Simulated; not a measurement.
# SiC: random displacements, part 2 of 2

The task, for SiC: compute energies and forces of randomly disturbed cells.

DFT PBE, scalar-relativistic, plane waves, PAW. The steps go on from the part before.

### Step 9. Point rms move = 0.211 Å

The COD entry's cell or inner coordinates are ideal or old and differ from later refinements, so a difference from it is no clean test against experiment.

input.yaml reads:

```yaml
crystal:
  lattice:
    - [4.745569546, 0.0680041781, 0.318607688]
    - [-0.0680041781, -4.1255240599, -0.1667426818]
    - [-0.318607688, -0.1667426818, -4.3315219035]
  atoms:
    - { symbol: Si, position: [0.0066510817, 0.524293297, 0.478118523] }
    - { symbol: Si, position: [0.4909704927, 0.0087403254, 0.4916945008] }
    - { symbol: Si, position: [0.5374902267, 0.4835186941, -0.0008854235] }
    - { symbol: Si, position: [-0.0240418846, 0.0341367926, 0.054575711] }
    - { symbol: C, position: [0.754734297, 0.6931554415, 0.7734779531] }
    - { symbol: C, position: [0.2786027624, 0.2782527839, 0.7651203329] }
    - { symbol: C, position: [0.2463442131, 0.7660474338, 0.2271883354] }
    - { symbol: C, position: [0.709248811, 0.2118552317, 0.2107100672] }
basis:
  ecutwfc: 420
kpoints:
  mp_grid: { grid: [6, 6, 6] }
hamiltonian:
  xc: pbe
scf:
  occupations: { method: gaussian, width: 0.05 }
output:
  forces: true
  stress: true
  eigenvalues: true
  write_density: true
  write_potential: true
  elf: true
  volumetric_format: npy
```

Started as:

```bash
$ dft run input.yaml --threads 2 --pin off --max-ram 5120MiB --backend cpu --events-out ev --progress --plain --runs-dir out
```

Standard output, shortened:

```text
Warning: RAYON_NUM_THREADS=2 ignored (pool sized by the plan → 2); use --threads N
[...]
Pseudopotentials: kind: paw
Pseudopotential: Si, paw, valence charge 4, recommended cutoff 420 eV (normal), Si.paw
Pseudopotential: C, paw, valence charge 4, recommended cutoff 420 eV (normal), C.paw
Functional definition: PBE
[...]
Crystal: 8 atoms, lattice volume = 84.239 Å³
Basis set: ecut = 420 eV, 1651 PW (Γ), exchange–correlation on 64×60×60 points (8 copies of the dense FFT grid, shifted against one another)
Bands: 24, of which v1, the nominal top of the filled ones, is band 16 counted from 1 (15 counted from 0)
Symmetry: 1 space group operations
Space group: P1 (ITA 1), of the structure as read, at distance tolerance 4.4e-5 Å
k-points: 112 of 216 (time reversal used)
[...]
SCF converged after 7 iterations
Free energy (F): -3541.885116 eV
[...]
E sigma→0 (E₀):  -3541.884296 eV
Entropy (-TS):   -0.001641 eV (-0.205 meV/atom)
Fermi energy:    9.994333 eV
[...]
--- Forces (eV/Å), atoms counted from 1 ---
  atom   1  Si     0.22724384     1.37055417    -2.53858227
  atom   2  Si     0.12293244     1.67636030    -2.61250073
  atom   3  Si    -6.50059941    -6.08073770     2.70051912
  atom   4  Si     2.25249449     2.21291296     5.87426948
  atom   5  C      2.45787724    -5.40861380     3.82158523
  atom   6  C     -4.09152602     1.94725899     3.02929757
  atom   7  C      0.56326419     1.26378389    -1.87672693
  atom   8  C      4.96840491     3.01838204    -8.39794782
[...]
--- Stress (GPa, compression-positive) ---
        1.386588      -1.715972     -23.843622
       -1.715981      26.579797     -27.240115
      -23.843610     -27.240117      18.524881
  P = ⅓ Tr σ = 15.4971 GPa (154.971 kbar)
--- Band table (eV; the first three rows and the last of 112) ---
[... band rows left out ...]
[...]
```

Run time: 15 s. Hardware: 2 threads of Arm Neoverse V2, shared host; peak memory 0.36 GiB.

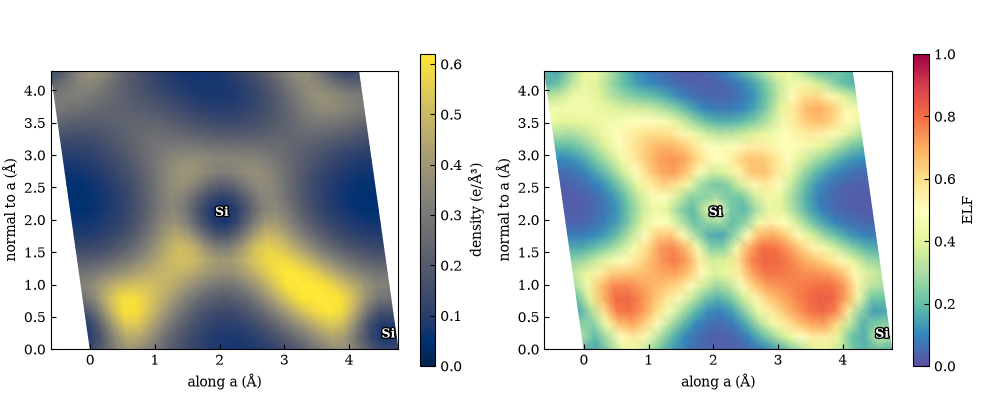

Density (left) and ELF (right) in a lattice plane of the grid's cell (edges 4.76 and 4.35 Å, at 0.009 of the third edge), which holds Si. Only atoms in the plane are labelled. Both are smooth fields of the valence electrons: close to the nuclei they are not physical.

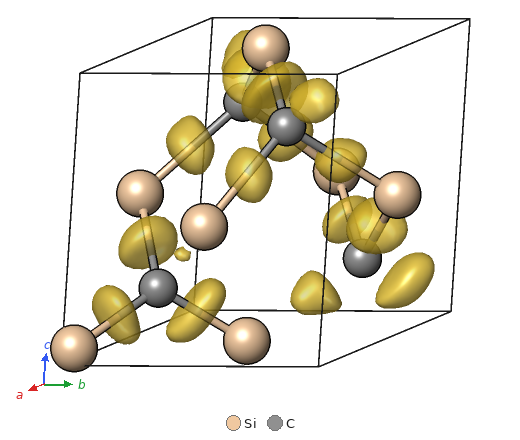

Surface of ELF = 0.85, drawn in one cell.

Maxima of ELF outside the ion cores: 0.94 on the C–Si line, 0.7 Å from C; 0.92 on the Si–C line, 1.0 Å from Si.

### Step 10. At rms move = 0.476 Å

input.yaml reads:

```yaml
crystal:
  lattice:
    - [4.0945783328, -0.0594032856, 0.0684210503]
    - [0.0594032856, -4.2675173803, 0.0574171571]
    - [-0.0684210503, 0.0574171571, -4.1013761785]
  atoms:
    - { symbol: Si, position: [0.0261092896, 0.3846988463, 0.4901974103] }
    - { symbol: Si, position: [0.4780914403, -0.0379401527, 0.555026426] }
    - { symbol: Si, position: [0.5304704467, 0.5682072294, -0.0266409413] }
    - { symbol: Si, position: [0.0851224768, -0.0082145763, -0.0308765887] }
    - { symbol: C, position: [0.7232352081, 0.8879651088, 0.7466110943] }
    - { symbol: C, position: [0.2179059558, 0.1712848883, 0.7802138565] }
    - { symbol: C, position: [0.2086042777, 0.7154073634, 0.3570756466] }
    - { symbol: C, position: [0.730460905, 0.3185912928, 0.1283930963] }
basis:
  ecutwfc: 420
kpoints:
  mp_grid: { grid: [6, 6, 6] }
hamiltonian:
  xc: pbe
scf:
  occupations: { method: gaussian, width: 0.05 }
output:
  forces: true
  stress: true
  eigenvalues: true
```

Started as:

```bash
$ dft run input.yaml --threads 2 --pin off --max-ram 5120MiB --backend cpu --events-out ev --progress --plain --runs-dir out
```

Standard output, shortened:

```text
[...]
SCF converged after 7 iterations
Free energy (F): -3519.582619 eV
[...]
E sigma→0 (E₀):  -3519.581449 eV
Entropy (-TS):   -0.002338 eV (-0.292 meV/atom)
Fermi energy:    12.300587 eV
[...]
--- Forces (eV/Å), atoms counted from 1 ---
  atom   1  Si    -4.00187308    -2.11280860     3.08353693
  atom   2  Si   -23.98237387    -9.06360925    25.24995643
  atom   3  Si    -8.20450886    -8.50267404     4.58476056
  atom   4  Si   -24.21091285    28.08607005   -31.83250556
  atom   5  C     29.16330742    14.08995103   -23.15675787
  atom   6  C     20.70975486   -33.00762820    26.79027298
  atom   7  C      1.25182992    -1.61494325     6.49127523
  atom   8  C      9.27477786    12.12542546   -11.21057332
[...]
--- Stress (GPa, compression-positive) ---
      162.423206       7.700552     -24.101087
        7.700534     115.237978     -61.718513
      -24.101069     -61.718513     125.746283
  P = ⅓ Tr σ = 134.4692 GPa (1344.692 kbar)
--- Band table (eV; the first three rows and the last of 112) ---
  k-point 0: bands = ["-5.9365", "-0.6439", "-0.1836", "0.2670", "2.6883", "2.9875", "4.0865", "6.2405", "6.5128", "7.1713", "7.3022", "8.2827", "9.3057", "9.6119", "10.9482", "11.8719", "12.1188", "13.0370", "13.7737", "14.7831", "15.9512", "16.6059", "17.2997", "18.9643"]
[...]
```

Wall time 9 s (2 threads of Arm Neoverse V2, shared host); peak memory 0.33 GiB.

### Step 11. Point rms move = 0.326 Å

input.yaml reads:

```yaml
crystal:
  lattice:
    - [4.348, 0.0, 0.0]
    - [0.0, -4.348, 0.0]
    - [0.0, 0.0, -4.348]
  atoms:
    - { symbol: Si, position: [0.0208762584, 0.4767057956, 0.4998301061] }
    - { symbol: Si, position: [0.4885611296, -0.0088650079, 0.4987269553] }
    - { symbol: Si, position: [0.4883087551, 0.5842518044, -0.0569551918] }
    - { symbol: Si, position: [-0.0063485158, 0.0260552856, -0.0113792195] }
    - { symbol: C, position: [0.781144584, 0.7638933455, 0.7311303789] }
    - { symbol: C, position: [0.2189754888, 0.1956715254, 0.6777006491] }
    - { symbol: C, position: [0.2673790261, 0.7606669727, 0.2755899223] }
    - { symbol: C, position: [0.7411032738, 0.2016202788, 0.3853563995] }
basis:
  ecutwfc: 420
kpoints:
  mp_grid: { grid: [6, 6, 6] }
hamiltonian:
  xc: pbe
scf:
  occupations: { method: gaussian, width: 0.05 }
output:
  forces: true
  stress: true
  eigenvalues: true
```

Started as:

```bash
$ dft run input.yaml --threads 2 --pin off --max-ram 5120MiB --backend cpu --events-out ev --progress --plain --runs-dir out
```

Standard output, shortened:

```text
Warning: RAYON_NUM_THREADS=2 ignored (pool sized by the plan → 2); use --threads N
[...]
[... 4 set-up lines as earlier in the session ...]
[...]
Crystal: 8 atoms, lattice volume = 82.199 Å³
Basis set: ecut = 420 eV, 1575 PW (Γ), exchange–correlation on 60×60×60 points (8 copies of the dense FFT grid, shifted against one another)
Bands: 24, of which v1, the nominal top of the filled ones, is band 16 counted from 1 (15 counted from 0)
[... 2 set-up lines as earlier in the session ...]
k-points: 112 of 216 (time reversal used)
[...]
SCF converged after 7 iterations
Free energy (F): -3539.713644 eV
[...]
E sigma→0 (E₀):  -3539.713043 eV
Entropy (-TS):   -0.001202 eV (-0.150 meV/atom)
Fermi energy:    10.690932 eV
[...]
--- Forces (eV/Å), atoms counted from 1 ---
  atom   1  Si    -2.31272116    -3.56244985     1.43402621
  atom   2  Si    -3.09032992     6.46213046    -2.87591868
  atom   3  Si    -1.19346023     3.74034396    -2.46573575
  atom   4  Si    -0.35659208     1.06553285    -3.04058825
  atom   5  C      0.09922624     1.03398973    -1.31375236
  atom   6  C      0.69454874    -3.26466380    -7.43636117
  atom   7  C     -2.73238646     2.80364960     5.35902344
  atom   8  C      8.89171552    -8.27854389    10.33936803
[...]
--- Stress (GPa, compression-positive) ---
       47.959710     -13.676854       2.912639
      -13.676854      38.175469      -7.774040
        2.912645      -7.774045      16.410695
  P = ⅓ Tr σ = 34.1820 GPa (341.820 kbar)
--- Band table (eV; the first three rows and the last of 112) ---
[... band rows left out ...]
[...]
```

It took 11 s on 2 threads of Arm Neoverse V2, shared host; peak memory 0.33 GiB.

### Step 12. Variant: dispersion d3bj

input.yaml, as its differences from that of step 11:

```diff
@@ -20,2 +20,3 @@
   xc: pbe
+  dispersion: d3bj
 scf:
@@ -24,3 +25,3 @@
   forces: true
+  eigenvalues: true
   stress: true
-  eigenvalues: true
```

Started as:

```bash
$ dft run input.yaml --threads 2 --pin off --max-ram 5120MiB --backend cpu --events-out ev --progress --plain --runs-dir out
```

Standard output, shortened:

```text
Warning: RAYON_NUM_THREADS=2 ignored (pool sized by the plan → 2); use --threads N
[...]
[... 4 set-up lines as earlier in the session ...]
[...]
Crystal: 8 atoms, lattice volume = 82.199 Å³
Basis set: ecut = 420 eV, 1575 PW (Γ), exchange–correlation on 60×60×60 points (8 copies of the dense FFT grid, shifted against one another)
Bands: 24, of which v1, the nominal top of the filled ones, is band 16 counted from 1 (15 counted from 0)
[... 2 set-up lines as earlier in the session ...]
k-points: 112 of 216 (time reversal used)
[...]
SCF converged after 7 iterations
Free energy (F): -3542.206904 eV
[...]
E sigma→0 (E₀):  -3542.206303 eV
Entropy (-TS):   -0.001202 eV (-0.150 meV/atom)
Fermi energy:    10.690932 eV
[...]
--- Forces (eV/Å), atoms counted from 1 ---
  atom   1  Si    -2.31364573    -3.55702443     1.43781809
  atom   2  Si    -3.08857687     6.46166236    -2.87085253
  atom   3  Si    -1.15299734     3.66595327    -2.50500480
  atom   4  Si    -0.32995222     1.08506513    -3.00524624
  atom   5  C      0.09416797     1.05090456    -1.32945659
  atom   6  C      0.67090186    -3.21953216    -7.42179494
  atom   7  C     -2.72987286     2.81489125     5.36648062
  atom   8  C      8.84997584    -8.30193092    10.32811786
[...]
--- Stress (GPa, compression-positive) ---
       43.490745     -13.720116       2.803262
      -13.720115      33.739205      -7.630052
        2.803268      -7.630056      12.048044
  P = ⅓ Tr σ = 29.7593 GPa (297.593 kbar)
--- Band table (eV; the first three rows and the last of 112) ---
[... band rows left out ...]
[...]
```

Run time: 12 s. Hardware: 2 threads of Arm Neoverse V2, shared host; peak memory 0.35 GiB.

```tsv
run	ending	energy change	pressure (GPa)	gap (eV)	force (eV/Å)	cycles	time
step 11	converged	0	34.2	0.00	15.95	7	11 s
variant	converged	-311.7 meV/atom (offset of the dispersion model)	29.8	0.00	15.93	7	12 s
```

Changing the dispersion term moves the energy by -311.7 meV/atom, and the pressure goes from 34.2 to 29.8 GPa. The dispersion term adds attraction between atoms and pulls the pressure down.

### Step 13. rms move = 0.244 Å

input.yaml reads:

```yaml
crystal:
  lattice:
    - [4.3706757986, -0.0375439984, 0.0085794118]
    - [0.0375439984, -4.3599183186, -0.0057272777]
    - [-0.0085794118, -0.0057272777, -4.3794234903]
  atoms:
    - { symbol: Si, position: [-0.0103148865, 0.5305847502, 0.4904477093] }
    - { symbol: Si, position: [0.5010264422, 0.0486696448, 0.5416437935] }
    - { symbol: Si, position: [0.4774536307, 0.4459019633, -0.0658886381] }
    - { symbol: Si, position: [0.0522226088, -0.0253345862, 0.0196899555] }
    - { symbol: C, position: [0.6917725556, 0.7709853239, 0.7772228363] }
    - { symbol: C, position: [0.2553438621, 0.2687826336, 0.7247087951] }
    - { symbol: C, position: [0.2455981929, 0.7246347056, 0.2716185481] }
    - { symbol: C, position: [0.7868975941, 0.2357755647, 0.2405570004] }
basis:
  ecutwfc: 420
kpoints:
  mp_grid: { grid: [6, 6, 6] }
hamiltonian:
  xc: pbe
scf:
  occupations: { method: gaussian, width: 0.05 }
output:
  forces: true
  stress: true
  eigenvalues: true
```

Started as:

```bash
$ dft run input.yaml --threads 2 --pin off --max-ram 5120MiB --backend cpu --events-out ev --progress --plain --runs-dir out
```

Standard output, shortened:

```text
[...]
SCF converged after 7 iterations
Free energy (F): -3543.052612 eV
[...]
E sigma→0 (E₀):  -3543.052588 eV
Entropy (-TS):   -0.000048 eV (-0.006 meV/atom)
Fermi energy:    9.917005 eV
[...]
--- Forces (eV/Å), atoms counted from 1 ---
  atom   1  Si    -3.06444174     1.58585476    -0.92236717
  atom   2  Si     3.46120386     5.41000003     7.25513933
  atom   3  Si     7.48128818    -7.70635244   -10.87876867
  atom   4  Si    -4.06666869    -1.08372390     0.86881868
  atom   5  C      4.38460154     1.30341317     0.64015780
  atom   6  C     -9.59159391     2.98398338     1.57723900
  atom   7  C      3.56335076    -1.57380446     1.74801388
  atom   8  C     -2.16771498    -0.91937874    -0.28824228
[...]
--- Stress (GPa, compression-positive) ---
       15.588455      -1.145963      -6.123506
       -1.145970      19.698989       6.029108
       -6.123506       6.029117      14.918191
  P = ⅓ Tr σ = 16.7352 GPa (167.352 kbar)
--- Band table (eV; the first three rows and the last of 112) ---
  k-point 0: bands = ["-6.5020", "-2.4168", "-1.0042", "-0.4734", "1.2070", "1.5063", "2.0586", "5.2602", "5.6473", "5.8899", "6.2261", "6.5590", "6.7776", "9.0705", "9.3743", "9.8520", "9.9820", "10.3416", "11.4575", "12.9343", "13.2439", "14.0002", "14.6329"]
[...]
```

Run time: 9.2 s. Hardware: 2 threads of Arm Neoverse V2, shared host; peak memory 0.39 GiB.

### Step 14. Variant: symmetry.detect false

input.yaml, as its differences from that of step 13:

```diff
@@ -14,2 +14,3 @@
     - { symbol: C, position: [0.7868975941, 0.2357755647, 0.2405570004] }
+  symmetry: { detect: false }
 basis:
@@ -24,3 +25,3 @@
   forces: true
+  eigenvalues: true
   stress: true
-  eigenvalues: true
```

Started as:

```bash
$ dft run input.yaml --threads 2 --pin off --max-ram 5120MiB --backend cpu --events-out ev --progress --plain --runs-dir out
```

Standard output, shortened:

```text
Warning: RAYON_NUM_THREADS=2 ignored (pool sized by the plan → 2); use --threads N
[...]
[... 4 set-up lines as earlier in the session ...]
[...]
Crystal: 8 atoms, lattice volume = 83.447 Å³
Basis set: ecut = 420 eV, 1637 PW (Γ), exchange–correlation on 60×60×60 points (8 copies of the dense FFT grid, shifted against one another)
Bands: 24, of which v1, the nominal top of the filled ones, is band 16 counted from 1 (15 counted from 0)
[... 1 set-up line as earlier in the session ...]
k-points: 112 of 216 (time reversal used)
[...]
SCF iter   1: F=—  HF=-3543.052341 eV  |F-HF|=—  |Δ(HF+E_count)|=         —  Δρ=3.88e-3  dr2=1.29e-2  ethr=1.77e-3  ⟨swp⟩=6.6  Hψ=15608  notcnv=0  defer=15
[...]
SCF converged after 7 iterations
Free energy (F): -3543.052612 eV
[...]
E sigma→0 (E₀):  -3543.052588 eV
Entropy (-TS):   -0.000048 eV (-0.006 meV/atom)
Fermi energy:    9.917005 eV
[...]
--- Forces (eV/Å), atoms counted from 1 ---
  atom   1  Si    -3.06444174     1.58585476    -0.92236717
  atom   2  Si     3.46120386     5.41000003     7.25513933
  atom   3  Si     7.48128818    -7.70635244   -10.87876867
  atom   4  Si    -4.06666869    -1.08372390     0.86881868
  atom   5  C      4.38460154     1.30341317     0.64015780
  atom   6  C     -9.59159391     2.98398338     1.57723900
  atom   7  C      3.56335076    -1.57380446     1.74801388
  atom   8  C     -2.16771498    -0.91937874    -0.28824228
[...]
--- Stress (GPa, compression-positive) ---
       15.588455      -1.145963      -6.123506
       -1.145970      19.698989       6.029108
       -6.123506       6.029117      14.918191
  P = ⅓ Tr σ = 16.7352 GPa (167.352 kbar)
--- Band table (eV; the first three rows and the last of 112) ---
[... band rows left out ...]
[...]
```

Run time: 9.5 s. Hardware: 2 threads of Arm Neoverse V2, shared host; peak memory 0.36 GiB.

```tsv
run	ending	energy change	pressure (GPa)	gap (eV)	force (eV/Å)	cycles	time
step 13	converged	0	16.7	0.13	15.29	7	9.2 s
variant	converged	0.0 meV/atom	16.7	0.13	15.29	7	9.5 s
```

Energy and cycle count are those of the reference, so the change (use of symmetry) left the result and the number of cycles as they were.

### Step 15. rms move = 0.229 Å

input.yaml reads:

```yaml
crystal:
  lattice:
    - [4.3545341994, 0.1744548651, 0.1310952669]
    - [-0.1744548651, -4.1647948597, 0.2274137892]
    - [-0.1310952669, 0.2274137892, -4.1915418289]
  atoms:
    - { symbol: Si, position: [0.0222540336, 0.5249153725, 0.4880896953] }
    - { symbol: Si, position: [0.5012189663, 0.0191407678, 0.4820582248] }
    - { symbol: Si, position: [0.5040810696, 0.4996999457, -0.0504760629] }
    - { symbol: Si, position: [0.0221716784, 0.0463737713, 0.0094469762] }
    - { symbol: C, position: [0.7472658962, 0.685996974, 0.796972667] }
    - { symbol: C, position: [0.1978096396, 0.2726960802, 0.7648124504] }
    - { symbol: C, position: [0.2300125893, 0.7130343348, 0.290213278] }
    - { symbol: C, position: [0.775186127, 0.2381427537, 0.2188827711] }
basis:
  ecutwfc: 420
kpoints:
  mp_grid: { grid: [6, 6, 6] }
hamiltonian:
  xc: pbe
scf:
  occupations: { method: gaussian, width: 0.05 }
output:
  forces: true
  stress: true
  eigenvalues: true
```

Started as:

```bash
$ dft run input.yaml --threads 2 --pin off --max-ram 5120MiB --backend cpu --events-out ev --progress --plain --runs-dir out
```

Standard output, shortened:

```text
[...]
SCF converged after 6 iterations
Free energy (F): -3538.587441 eV
[...]
E sigma→0 (E₀):  -3538.587441 eV
Entropy (-TS):   -0.000000 eV (-0.000 meV/atom)
Fermi energy:    11.347789 eV
[...]
--- Forces (eV/Å), atoms counted from 1 ---
  atom   1  Si    -9.61841012     6.42387389    -8.33706777
  atom   2  Si     1.04478088     0.75043360    -1.66880733
  atom   3  Si    -6.49509988     5.52310303   -11.04094095
  atom   4  Si    -1.04218825     8.69404124    -0.21721246
  atom   5  C     10.08012010   -10.96627144     9.33118935
  atom   6  C      3.23233516     0.93962740     5.58565475
  atom   7  C      9.10342759    -8.97732055     9.83237012
  atom   8  C     -6.30506223    -2.38742151    -3.48524740
[...]
--- Stress (GPa, compression-positive) ---
       61.906062     -43.016669      18.634040
      -43.016649      53.799435       2.329643
       18.634029       2.329639      56.669103
  P = ⅓ Tr σ = 57.4582 GPa (574.582 kbar)
--- Band table (eV; the first three rows and the last of 112) ---
  k-point 0: bands = ["-5.7067", "-0.5493", "-0.4556", "0.0490", "2.1632", "2.5713", "3.0815", "6.2314", "6.4158", "7.0855", "7.3193", "7.8737", "8.6502", "9.4107", "10.2267", "10.7388", "11.5126", "12.1954", "12.4797", "14.8534", "15.2428", "15.6028", "16.3634"]
[...]
```

Wall time 8.4 s (2 threads of Arm Neoverse V2, shared host); peak memory 0.34 GiB.

### Step 16. The scan collected

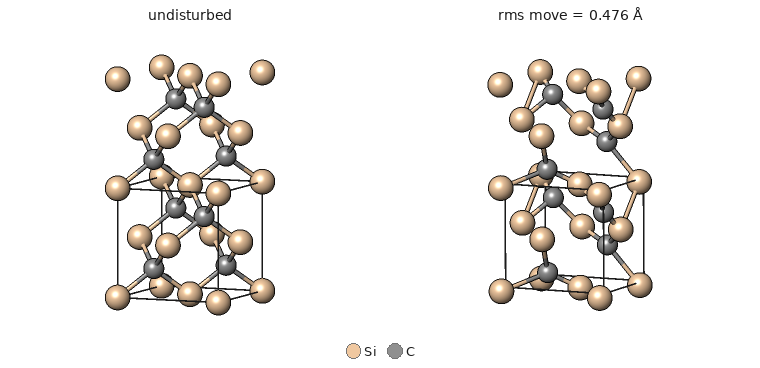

The undisturbed cell and the costliest point of the scan, at one scale, with neighbouring cells.

The scan, with free energies counted from the undisturbed cell:

```tsv
rms move (Å)	ΔE (meV/atom)	largest force (eV/Å)	shortest distance (Å)	pressure (GPa)	gap on the mesh (eV)
0.000	0.0	0.00	1.88	4.8	1.35
0.048	50.6	2.58	1.80	5.2	0.95
0.060	88.2	2.50	1.77	13.1	1.05
0.183	963.0	32.50	1.35	47.4	0.82
0.211	841.1	10.21	1.57	15.5	0.00
0.229	1253.3	17.58	1.48	57.5	0.32
0.244	695.2	15.29	1.55	16.7	0.13
0.326	1112.5	15.95	1.51	34.2	0.00
0.476	3628.9	48.87	1.25	134.5	0.00
```

Where the gap reads zero, the mesh chosen for the insulator is on the coarse side.

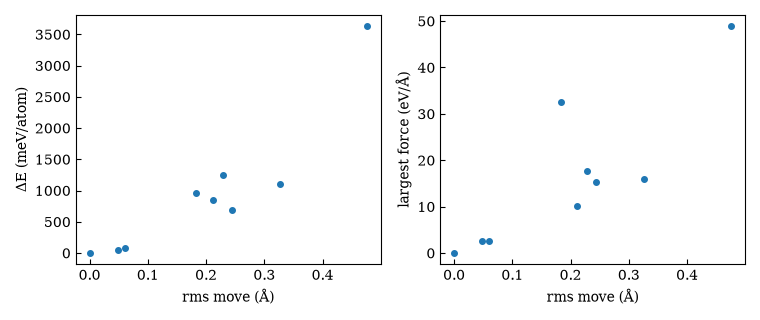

ΔE and largest force along the scan.

### Step 17. Summary of results

What follows sums up all 2 parts.

| quantity | value |
| --- | --- |
| costliest cell | 3628.9 meV/atom at an rms move of 0.476 Å |
| step 3, run with ecutwfc 33.1 Ry, preconditioner local_kerker (against step 2) | -1.1 meV/atom |
| step 8, run with occupations.method tetrahedron_uncorrected, chi_scale 0.1, accuracy medium, ecutwfc left out, width left out (against step 7) | 0.0 meV/atom |
| step 12, run with dispersion d3bj (against step 11) | -311.7 meV/atom; the pressure goes from 34.2 to 29.8 GPa |
| step 14, run with symmetry.detect false (against step 13) | 0.0 meV/atom |

The cost runs from 50.6 to 3628.9 meV/atom. Energy over the square of the rms move lies between 10.5 and 28.8 eV/Å² per atom; a harmonic solid under isotropic random moves would keep it roughly constant, while strain and close contacts change it. The gap on the mesh, 1.35 eV at the start, reads zero at rms move = 0.211. Where forces pass 15 eV/Å atoms stand far too close, the PAW spheres overlap strongly and those numbers are rough.
